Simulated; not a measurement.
# Neighbours in K, shell by shell

K (space group Pm3̄m, No. 221), a = 4.229 Å. This is the relaxed structure, by PBEsol.

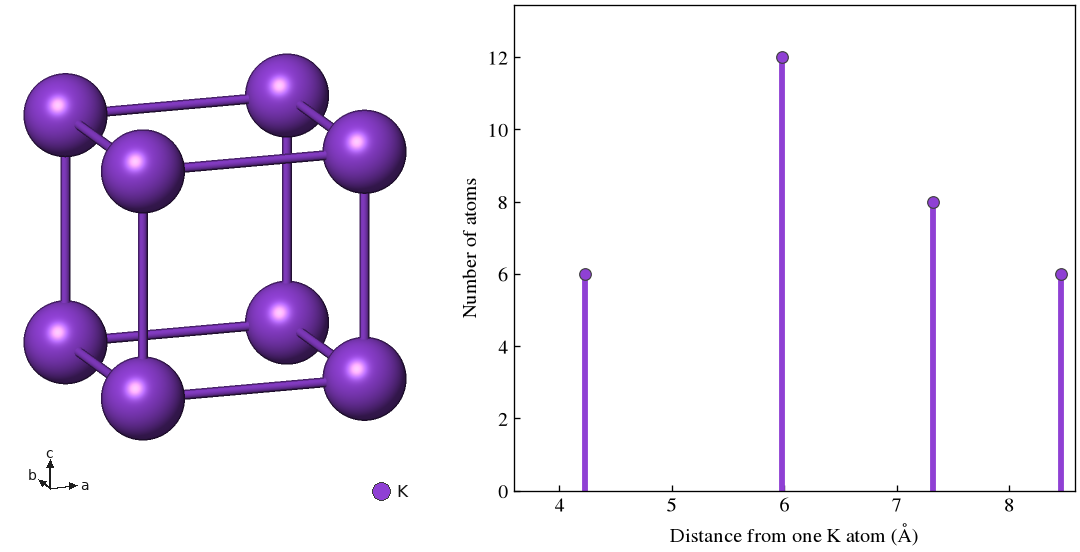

Counting outward from one K, the atoms come in shells: 6 K at 4.23 Å, 12 K at 5.98 Å, 8 K at 7.32 Å and 6 K at 8.46 Å. These are the distances at which a pair distribution function of the crystal peaks.

```
distance (Å)  element  atoms
       4.229        K      6
       5.981        K     12
       7.325        K      8
       8.458        K      6
```

K normally takes another structure (Im3̄m).

The underlying crystal structure is not the ambient form of K, or its cell was measured under non-ambient conditions.

Cost of the run (cell relaxation, PBEsol, K, 1 atom, k-mesh 10×10×10, cutoff 420 eV): 2.3 s of wall time on 4 threads of Arm Neoverse V2, shared host.
